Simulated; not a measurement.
# C2H8Cl2HfN2: a spread of methods and bases

How do the results and run time of C2H8Cl2HfN2 respond when the settings are drawn wide?

Computed with an electronic-structure code, Gaussian basis. Level: the settings change from run to run.

### Step 1. The molecule

The structure was relaxed beforehand with PBE0-D4 in a triple-zeta def2 set. Hf takes a core potential in def2 sets; no spin-orbit term is included.

15 atoms, charge 0, spin multiplicity 1.

Atoms are counted from 1 here; the program's logs count them from 0.

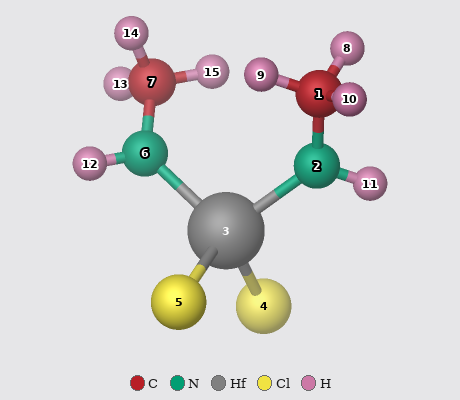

The structure; carbon red, nitrogen teal, hafnium grey, chlorine yellow, hydrogen pink; atoms are numbered from 1 in the order of the file.

### Step 2. revPBE/def2-TZVP

Set apart from the defaults: unrestricted orbitals, D3(BJ) dispersion, the search for lower states set to full.

Contents of in.yaml:

```yaml
crystal:
  periodic: [false, false, false]
  atoms:
    - {symbol: C, position_ang: [0.337288, -2.069318, -0.072872]}
    - {symbol: N, position_ang: [-0.096074, -1.239246, 1.034886]}
    - {symbol: Hf, position_ang: [0.300132, 0.696087, 1.404879]}
    - {symbol: Cl, position_ang: [-1.416672, 1.468735, 2.841210]}
    - {symbol: Cl, position_ang: [2.489973, 1.048450, 2.233699]}
    - {symbol: N, position_ang: [0.239290, 1.540152, -0.417899]}
    - {symbol: C, position_ang: [-0.679376, 1.287101, -1.511525]}
    - {symbol: H, position_ang: [-0.509848, -2.518005, -0.604182]}
    - {symbol: H, position_ang: [0.892299, -1.465876, -0.795173]}
    - {symbol: H, position_ang: [1.000427, -2.878481, 0.252549]}
    - {symbol: H, position_ang: [-0.645522, -1.769785, 1.701006]}
    - {symbol: H, position_ang: [0.896771, 2.275608, -0.649589]}
    - {symbol: H, position_ang: [-1.305799, 2.157833, -1.734561]}
    - {symbol: H, position_ang: [-0.153586, 1.003064, -2.430246]}
    - {symbol: H, position_ang: [-1.349312, 0.463691, -1.252184]}
basis:
  gaussian: {orbitals: def2-TZVP}
magnetization: {spin_polarized: true, initial_magnetization: 0}
hamiltonian: {xc: {name: revPBE}, dispersion: d3bj}
scf: {lower_state_search: full}
output: {forces: true}
```

On the command line:

```sh
dft run in.yaml --threads 2 --pin off --events-out ev --progress --plain --max-ram 22528MiB --backend cuda --devices 0, --max-vram 18GiB
```

Output:

```text
Functional definition: revPBE
  name "revPBE"
  cite "Zhang & Yang, Phys. Rev. Lett. 80, 890 (1998) doi:10.1103/PhysRevLett.80.890"
  cite "Perdew, Burke & Ernzerhof, Phys. Rev. Lett. 77, 3865 (1996) doi:10.1103/PhysRevLett.77.3865"
  parameter kappa = 1.245
  parameter beta = 0.06672455060314922
  exchange = pbe_x(kappa = kappa, mu = beta*pi^2/3)
  correlation = pbe_c(beta = beta)
1879 factors; their error is unknown
mean field evaluation 1: about -31516.6883 eV, gradient 7.6e1 eV
mean field evaluation 2: about -31322.9436 eV, gradient 1.9e2 eV
mean field evaluation 4: about -31538.2707 eV, gradient 2.3e1 eV
mean field evaluation 8: about -31540.9761 eV, gradient 2.6e-1 eV
mean field evaluation 16: about -31540.9326 eV, gradient 6.2e-4 eV
mean field evaluation 32: about -31529.2080 eV, gradient 5.0e1 eV
mean field evaluation 64: about -31540.9706 eV, gradient 7.0e-2 eV
mean field evaluation 96: about -31540.9326 eV, gradient 4.5e-4 eV
mean field evaluation 128: about -31524.3369 eV, gradient 6.1e1 eV
mean field -31540.93259746 eV, -1159.1078937447 hartree, gradient 4.5e-5 eV, S^2 0.000000; 5 other end points of the search recorded, 0 dependent functions left out
the calculation of the forces begins
reference -31540.93266525 eV, -1159.1078962360 hartree; 40, 40 occupied and 246, 246 virtual orbitals, 1879 factors
Total energy: -31541.82136507 eV, -1159.1405553521 hartree
Atom 0 at     0.337288    -2.069318    -0.072872 Å, force     0.060626    -0.111072    -0.154979 eV/Å
Atom 1 at    -0.096074    -1.239246     1.034886 Å, force    -0.018703     0.096668     0.035559 eV/Å
Atom 2 at     0.300132     0.696087     1.404879 Å, force     0.052827     0.128902     0.257109 eV/Å
Atom 3 at    -1.416672     1.468735     2.841210 Å, force    -0.199397     0.084468     0.151667 eV/Å
Atom 4 at     2.489973     1.048450     2.233699 Å, force     0.247748     0.032816     0.085090 eV/Å
Atom 5 at     0.239290     1.540152    -0.417899 Å, force     0.050441    -0.035111     0.086962 eV/Å
Atom 6 at    -0.679376     1.287101    -1.511525 Å, force    -0.129344    -0.036961    -0.147923 eV/Å
Atom 7 at    -0.509848    -2.518005    -0.604182 Å, force    -0.207987    -0.122609    -0.144999 eV/Å
Atom 8 at     0.892299    -1.465876    -0.795173 Å, force     0.125576     0.135000    -0.164096 eV/Å
Atom 9 at     1.000427    -2.878481     0.252549 Å, force     0.171361    -0.214762     0.071178 eV/Å
Atom 10 at    -0.645522    -1.769785     1.701006 Å, force    -0.208285    -0.196794     0.259916 eV/Å
Atom 11 at     0.896771     2.275608    -0.649589 Å, force     0.253846     0.280851    -0.081415 eV/Å
Atom 12 at    -1.305799     2.157833    -1.734561 Å, force    -0.167682     0.218982    -0.068771 eV/Å
Atom 13 at    -0.153586     1.003064    -2.430246 Å, force     0.122122    -0.073761    -0.242591 eV/Å
Atom 14 at    -1.349312     0.463691    -1.252184 Å, force    -0.153150    -0.186616     0.057292 eV/Å
Dipole moment:    -0.130336    -0.308758    -0.624808 e Å
```

It took 9 s on 1 × H100 (card shared with other runs) with 2 threads of AMD EPYC 7R13, shared host.

Largest force 0.387 eV/Å, dipole 3.41 D, ⟨S²⟩ 0.000.

### Step 3. LC-wPBE/def2-mTZVP

Set apart from the defaults: high accuracy.

in.yaml, as its differences from that of step 2:

```diff
@@ -19,6 +19,4 @@
 basis:
-  gaussian: {orbitals: def2-TZVP}
-magnetization: {spin_polarized: true, initial_magnetization: 0}
-hamiltonian: {xc: {name: revPBE}, dispersion: d3bj}
-scf: {lower_state_search: full}
-output: {forces: true}
+  gaussian: {orbitals: def2-mTZVP}
+hamiltonian: {xc: {name: LC-wPBE}}
+accuracy: high
```

On the command line:

```sh
dft run in.yaml --threads 2 --pin off --events-out ev --progress --plain --max-ram 22528MiB --backend cpu
```

Output:

```text
Functional definition: LC-wPBE
  name "LC-wPBE"
  cite "Vydrov & Scuseria, J. Chem. Phys. 125, 234109 (2006) doi:10.1063/1.2409292"
  cite "Heyd & Scuseria, J. Chem. Phys. 120, 7274 (2004) doi:10.1063/1.1668634"
  cite "Ernzerhof & Perdew, J. Chem. Phys. 109, 3313 (1998) doi:10.1063/1.476928"
  cite "Perdew, Burke & Ernzerhof, Phys. Rev. Lett. 77, 3865 (1996) doi:10.1103/PhysRevLett.77.3865"
  parent pbe
  parameter omega = 0.4/bohr
  exchange = pbe_x_sr(omega) + exact_x_lr(omega)
  correlation = pbe_c
3706 factors; integrals over basis functions are off by at most 1.0e-7 eV
965 factors; integrals over basis functions are off by at most 1.4e-8 eV
mean field evaluation 1: about -31524.0704 eV, gradient 7.3e1 eV
mean field evaluation 2: about -31520.1398 eV, gradient 8.6e1 eV
mean field evaluation 4: about -31534.8423 eV, gradient 2.0e0 eV
mean field evaluation 8: about -31534.8561 eV, gradient 1.7e-1 eV
mean field evaluation 16: about -31534.8562 eV, gradient 2.9e-4 eV
mean field -31534.85622691 eV, -1158.8845912457 hartree, gradient 7.5e-8 eV, S^2 0.000000; 0 other end points of the search recorded, 0 dependent functions left out
reference -31534.85622691 eV, -1158.8845912457 hartree; 40, 40 occupied and 140, 140 virtual orbitals, 3706 factors
Total energy: -31534.85622691 eV, -1158.8845912457 hartree
```

Run time: 20 s. Hardware: 2 threads of AMD EPYC 7R13, shared host; peak memory 1.2 GiB.

### Step 4. B3LYP5/def2-SVPD

in.yaml, as its differences from that of step 3:

```diff
@@ -19,4 +19,3 @@
 basis:
-  gaussian: {orbitals: def2-mTZVP}
-hamiltonian: {xc: {name: LC-wPBE}}
-accuracy: high
+  gaussian: {orbitals: def2-SVPD}
+hamiltonian: {xc: {name: B3LYP5}}
```

Same command.

Output:

```text
Functional definition: B3LYP5
  name "B3LYP5"
  cite "Stephens, Devlin, Chabalowski & Frisch, J. Phys. Chem. 98, 11623 (1994) doi:10.1021/j100096a001"
  cite "Becke, Phys. Rev. A 38, 3098 (1988) doi:10.1103/PhysRevA.38.3098"
  cite "Lee, Yang & Parr, Phys. Rev. B 37, 785 (1988) doi:10.1103/PhysRevB.37.785"
  cite "Vosko, Wilk & Nusair, Can. J. Phys. 58, 1200 (1980) doi:10.1139/p80-159"
  parameter a0 = 0.2
  parameter ax = 0.72
  parameter ac = 0.81
  exchange = (1 - a0 - ax)*slater_x + ax*b88_x + a0*exact_x
  correlation = (1 - ac)*vwn5_c + ac*lyp_c
2090 factors; their error is unknown
mean field evaluation 1: about -31509.1602 eV, gradient 8.5e1 eV
mean field evaluation 2: about -31434.4045 eV, gradient 2.0e2 eV
mean field evaluation 4: about -31524.7437 eV, gradient 1.0e1 eV
mean field evaluation 8: about -31525.0462 eV, gradient 2.8e-1 eV
mean field evaluation 16: about -31525.1819 eV, gradient 3.5e-4 eV
mean field -31525.18185742 eV, -1158.5290647244 hartree, gradient 6.1e-5 eV, S^2 0.000000; 0 other end points of the search recorded, 0 dependent functions left out
reference -31525.18218284 eV, -1158.5290766834 hartree; 40, 40 occupied and 193, 193 virtual orbitals, 2090 factors
Total energy: -31525.18218284 eV, -1158.5290766834 hartree
```

It took 9.5 s on 2 threads of AMD EPYC 7R13, shared host.

### Step 5. rPW86-PBE/def2-TZVP

Options: multiplicity 3, atoms shaken by 0.03 Å, a point charge of 1.00 e beside it, D4 dispersion.

Contents of in.yaml:

```yaml
crystal:
  periodic: [false, false, false]
  atoms:
    - {symbol: C, position_ang: [0.385029, -2.080604, -0.082064]}
    - {symbol: N, position_ang: [-0.081950, -1.248922, 1.039201]}
    - {symbol: Hf, position_ang: [0.263609, 0.725418, 1.445072]}
    - {symbol: Cl, position_ang: [-1.449956, 1.506274, 2.872796]}
    - {symbol: Cl, position_ang: [2.485957, 1.100048, 2.279676]}
    - {symbol: N, position_ang: [0.258694, 1.548760, -0.382795]}
    - {symbol: C, position_ang: [-0.650607, 1.282326, -1.518272]}
    - {symbol: H, position_ang: [-0.502678, -2.539039, -0.617418]}
    - {symbol: H, position_ang: [0.908906, -1.456278, -0.845549]}
    - {symbol: H, position_ang: [0.985426, -2.843335, 0.255759]}
    - {symbol: H, position_ang: [-0.673656, -1.775293, 1.661046]}
    - {symbol: H, position_ang: [0.971986, 2.305739, -0.680198]}
    - {symbol: H, position_ang: [-1.316079, 2.162359, -1.668164]}
    - {symbol: H, position_ang: [-0.154209, 0.980439, -2.412776]}
    - {symbol: H, position_ang: [-1.347558, 0.476319, -1.247512]}
basis:
  gaussian: {orbitals: def2-TZVP, point_charges: [{charge: 1.00, position_ang: [6.702, 0.657, -0.712]}]}
magnetization: {spin_polarized: true, initial_magnetization: 2}
hamiltonian: {xc: {name: rPW86-PBE}, dispersion: d4}
output: {forces: true}
```

On the command line:

```sh
dft run in.yaml --threads 2 --pin off --events-out ev --progress --plain --max-ram 22528MiB --backend cuda --devices 0, --max-vram 18GiB
```

Output:

```text
Functional definition: rPW86-PBE
  name "rPW86-PBE"
  cite "Murray, Lee & Langreth, J. Chem. Theory Comput. 5, 2754 (2009) doi:10.1021/ct900365q"
  cite "Perdew, Burke & Ernzerhof, Phys. Rev. Lett. 77, 3865 (1996) doi:10.1103/PhysRevLett.77.3865"
  parent pbe
  exchange = rpw86_x
  correlation = pbe_c
1879 factors; their error is unknown
mean field evaluation 1: about -31540.6465 eV, gradient 8.7e1 eV
mean field evaluation 2: about -31158.1624 eV, gradient 2.5e2 eV
mean field evaluation 4: about -31556.2764 eV, gradient 6.2e1 eV
mean field evaluation 8: about -31576.9300 eV, gradient 4.1e0 eV
mean field evaluation 16: about -31576.9787 eV, gradient 1.2e-1 eV
mean field evaluation 32: about -31571.6020 eV, gradient 2.2e1 eV
mean field evaluation 64: about -31575.2819 eV, gradient 5.6e0 eV
mean field evaluation 96: about -31576.6872 eV, gradient 1.5e-5 eV
mean field -31576.97876298 eV, -1160.4325658946 hartree, gradient 6.1e-5 eV, S^2 2.004761; 5 other end points of the search recorded, 0 dependent functions left out
the calculation of the forces begins
reference -31576.97893074 eV, -1160.4325720597 hartree; 41, 39 occupied and 245, 247 virtual orbitals, 1879 factors
Total energy: -31577.40859595 eV, -1160.4483619648 hartree
Atom 0 at     0.385029    -2.080604    -0.082064 Å, force    -2.225132     2.096448    -1.258851 eV/Å
Atom 1 at    -0.081950    -1.248922     1.039201 Å, force     0.330670    -1.006876    -1.209097 eV/Å
Atom 2 at     0.263609     0.725418     1.445072 Å, force     0.132557     0.368692     2.214237 eV/Å
Atom 3 at    -1.449956     1.506274     2.872796 Å, force    -0.518467     0.191661     0.259422 eV/Å
Atom 4 at     2.485957     1.100048     2.279676 Å, force     0.749403     0.060729    -0.075372 eV/Å
Atom 5 at     0.258694     1.548760    -0.382795 Å, force     0.723478     1.496014    -2.766115 eV/Å
Atom 6 at    -0.650607     1.282326    -1.518272 Å, force    -1.172456     0.554254     1.677386 eV/Å
Atom 7 at    -0.502678    -2.539039    -0.617418 Å, force     0.607179     0.239950     0.412415 eV/Å
Atom 8 at     0.908906    -1.456278    -0.845549 Å, force    -0.169316    -0.299313     0.572064 eV/Å
Atom 9 at     0.985426    -2.843335     0.255759 Å, force     1.618404    -2.122923     0.784968 eV/Å
Atom 10 at    -0.673656    -1.775293     1.661046 Å, force    -0.430476    -0.683853     0.426504 eV/Å
Atom 11 at     0.971986     2.305739    -0.680198 Å, force    -0.913936    -0.806211     0.141467 eV/Å
Atom 12 at    -1.316079     2.162359    -1.668164 Å, force     0.457276    -0.074087    -0.384850 eV/Å
Atom 13 at    -0.154209     0.980439    -2.412776 Å, force     0.678085     0.040815    -0.998642 eV/Å
Atom 14 at    -1.347558     0.476319    -1.247512 Å, force     0.195425    -0.079453     0.107352 eV/Å
Dipole moment:    -0.634309    -0.649006    -0.924164 e Å
```

It took 26 s on 1 × H100 (card shared with other runs) with 2 threads of AMD EPYC 7R13, shared host; peak host memory 1.2 GiB.

Largest force 3.306 eV/Å, dipole 6.22 D, ⟨S²⟩ 2.005.

### Step 6. PBE/x2c-TZVPPall

Set apart from the defaults: multiplicity 3, D4 dispersion.

Contents of in.yaml:

```yaml
crystal:
  periodic: [false, false, false]
  atoms:
    - {symbol: C, position_ang: [0.337288, -2.069318, -0.072872]}
    - {symbol: N, position_ang: [-0.096074, -1.239246, 1.034886]}
    - {symbol: Hf, position_ang: [0.300132, 0.696087, 1.404879]}
    - {symbol: Cl, position_ang: [-1.416672, 1.468735, 2.841210]}
    - {symbol: Cl, position_ang: [2.489973, 1.048450, 2.233699]}
    - {symbol: N, position_ang: [0.239290, 1.540152, -0.417899]}
    - {symbol: C, position_ang: [-0.679376, 1.287101, -1.511525]}
    - {symbol: H, position_ang: [-0.509848, -2.518005, -0.604182]}
    - {symbol: H, position_ang: [0.892299, -1.465876, -0.795173]}
    - {symbol: H, position_ang: [1.000427, -2.878481, 0.252549]}
    - {symbol: H, position_ang: [-0.645522, -1.769785, 1.701006]}
    - {symbol: H, position_ang: [0.896771, 2.275608, -0.649589]}
    - {symbol: H, position_ang: [-1.305799, 2.157833, -1.734561]}
    - {symbol: H, position_ang: [-0.153586, 1.003064, -2.430246]}
    - {symbol: H, position_ang: [-1.349312, 0.463691, -1.252184]}
basis:
  gaussian: {orbitals: x2c-TZVPPall}
magnetization: {spin_polarized: true, initial_magnetization: 2}
hamiltonian: {xc: {name: PBE}, dispersion: d4}
output: {forces: true}
```

Same command.

Output:

```text
Functional definition: PBE
  name "PBE"
  cite "Perdew, Burke & Ernzerhof, Phys. Rev. Lett. 77, 3865 (1996) doi:10.1103/PhysRevLett.77.3865"
  parent pbe
  parameter kappa = 0.804
  parameter beta = 0.06672455060314922
  exchange = pbe_x(kappa = kappa, mu = beta*pi^2/3)
  correlation = pbe_c(beta = beta)
2531 factors; their error is unknown
mean field evaluation 1: about -440623.0233 eV, gradient 8.6e1 eV
mean field evaluation 2: about -440288.8865 eV, gradient 2.3e2 eV
mean field evaluation 4: about -440647.2836 eV, gradient 4.2e1 eV
mean field evaluation 8: about -440655.7484 eV, gradient 6.6e0 eV
mean field evaluation 16: about -440655.9501 eV, gradient 1.3e-1 eV
mean field evaluation 32: about -440651.5382 eV, gradient 1.9e1 eV
mean field evaluation 64: about -440654.4338 eV, gradient 3.2e0 eV
mean field evaluation 96: about -440655.2441 eV, gradient 1.7e0 eV
mean field -440655.95020590 eV, -16193.8074827359 hartree, gradient 2.1e-5 eV, S^2 2.004157; 5 other end points of the search recorded, 0 dependent functions left out
the calculation of the forces begins
reference -440655.95029669 eV, -16193.8074860725 hartree; 71, 69 occupied and 346, 348 virtual orbitals, 2531 factors
Total energy: -440656.33496884 eV, -16193.8216225132 hartree
Relativity: scalar
Atom 0 at     0.337288    -2.069318    -0.072872 Å, force     0.167156     0.282505     0.208245 eV/Å
Atom 1 at    -0.096074    -1.239246     1.034886 Å, force     0.108839    -1.046975    -0.750192 eV/Å
Atom 2 at     0.300132     0.696087     1.404879 Å, force     0.364456     0.867524     1.766479 eV/Å
Atom 3 at    -1.416672     1.468735     2.841210 Å, force    -0.261825     0.031117     0.050905 eV/Å
Atom 4 at     2.489973     1.048450     2.233699 Å, force     0.277169    -0.021398    -0.037062 eV/Å
Atom 5 at     0.239290     1.540152    -0.417899 Å, force    -0.549317     0.095908    -1.168708 eV/Å
Atom 6 at    -0.679376     1.287101    -1.511525 Å, force    -0.022276     0.005267     0.375713 eV/Å
Atom 7 at    -0.509848    -2.518005    -0.604182 Å, force    -0.322629    -0.209104    -0.075635 eV/Å
Atom 8 at     0.892299    -1.465876    -0.795173 Å, force     0.079577     0.176305    -0.102939 eV/Å
Atom 9 at     1.000427    -2.878481     0.252549 Å, force     0.072068    -0.372299     0.172224 eV/Å
Atom 10 at    -0.645522    -1.769785     1.701006 Å, force    -0.393412    -0.613791     0.350102 eV/Å
Atom 11 at     0.896771     2.275608    -0.649589 Å, force     0.385843     0.587393    -0.414024 eV/Å
Atom 12 at    -1.305799     2.157833    -1.734561 Å, force    -0.063801     0.374864    -0.165700 eV/Å
Atom 13 at    -0.153586     1.003064    -2.430246 Å, force     0.239840     0.013701    -0.320159 eV/Å
Atom 14 at    -1.349312     0.463691    -1.252184 Å, force    -0.081688    -0.171018     0.110750 eV/Å
Dipole moment:    -0.207998    -0.497324    -0.993523 e Å
```

Wall time 35 s (1 × H100 (card shared with other runs) with 2 threads of AMD EPYC 7R13, shared host); peak host memory 1.3 GiB.

Largest force 2.001 eV/Å, dipole 5.43 D, ⟨S²⟩ 2.004.

### Step 7. r2SCAN0/ANO-RCC-VTZP

Set apart from the defaults: unrestricted orbitals, atoms shaken by 0.08 Å, D3(BJ) dispersion, the search for lower states set to light.

Contents of in.yaml:

```yaml
crystal:
  periodic: [false, false, false]
  atoms:
    - {symbol: C, position_ang: [0.381615, -2.056476, -0.115400]}
    - {symbol: N, position_ang: [-0.070509, -1.221384, 1.118944]}
    - {symbol: Hf, position_ang: [0.433740, 0.702306, 1.483860]}
    - {symbol: Cl, position_ang: [-1.425356, 1.516372, 2.859950]}
    - {symbol: Cl, position_ang: [2.612801, 1.085851, 2.244008]}
    - {symbol: N, position_ang: [0.368688, 1.551230, -0.476939]}
    - {symbol: C, position_ang: [-0.558247, 1.414368, -1.524212]}
    - {symbol: H, position_ang: [-0.475235, -2.717906, -0.660567]}
    - {symbol: H, position_ang: [0.903138, -1.475407, -0.859889]}
    - {symbol: H, position_ang: [0.795690, -2.930664, 0.294429]}
    - {symbol: H, position_ang: [-0.639671, -1.768949, 1.624116]}
    - {symbol: H, position_ang: [1.104757, 2.206832, -0.741570]}
    - {symbol: H, position_ang: [-1.255709, 2.093541, -1.769644]}
    - {symbol: H, position_ang: [-0.365082, 1.064804, -2.326470]}
    - {symbol: H, position_ang: [-1.371846, 0.277980, -1.280297]}
basis:
  gaussian: {orbitals: ANO-RCC-VTZP}
magnetization: {spin_polarized: true, initial_magnetization: 0}
hamiltonian: {xc: {name: r2SCAN0}, dispersion: d3bj}
scf: {lower_state_search: light}
```

Launched as before.

Output:

```text
Warning: the engine holds no damping parameters fitted to this dispersion correction and functional, so the run takes those fitted to r2scan0 beside the three-body term, which d3bj leaves out (hamiltonian.dispersion, under Limitations)
Functional definition: r2SCAN0
  name "r2SCAN0"
  cite "Bursch, Neugebauer, Ehlert & Grimme, J. Chem. Phys. 156, 134105 (2022) doi:10.1063/5.0086040"
  cite "Furness, Kaplan, Ning, Perdew & Sun, J. Phys. Chem. Lett. 11, 8208 (2020) doi:10.1021/acs.jpclett.0c02405"
  cite "Furness, Kaplan, Ning, Perdew & Sun, J. Phys. Chem. Lett. 11, 9248 (2020) doi:10.1021/acs.jpclett.0c03077"
  parent r2scan
  parameter a = 0.25
  parameter k0 = 0.174
  parameter k1 = 0.065
  parameter a1 = 4.9479
  exchange = (1 - a)*r2scan_x(k0 = k0, k1 = k1, a1 = a1) + a*exact_x
  correlation = r2scan_c
3353 factors; their error is unknown
mean field evaluation 1: about -440640.3576 eV, gradient 6.8e1 eV
mean field evaluation 2: about -440537.8099 eV, gradient 1.8e2 eV
mean field evaluation 4: about -440657.1035 eV, gradient 1.4e1 eV
mean field evaluation 8: about -440657.5316 eV, gradient 3.4e-1 eV
mean field evaluation 16: about -440658.4422 eV, gradient 4.2e-4 eV
mean field -440658.44222627 eV, -16193.8990627956 hartree, gradient 2.4e-5 eV, S^2 0.000000; 0 other end points of the search recorded, 0 dependent functions left out
reference -440658.44225352 eV, -16193.8990637967 hartree; 70, 70 occupied and 334, 334 virtual orbitals, 3353 factors
Total energy: -440658.59359926 eV, -16193.9046256502 hartree
Relativity: scalar
```

Wall time 23 s (1 × H100 (card shared with other runs) with 2 threads of AMD EPYC 7R13, shared host); peak host memory 1.4 GiB.

⟨S²⟩ 0.000.

(Part 1 of 2 ends here.)
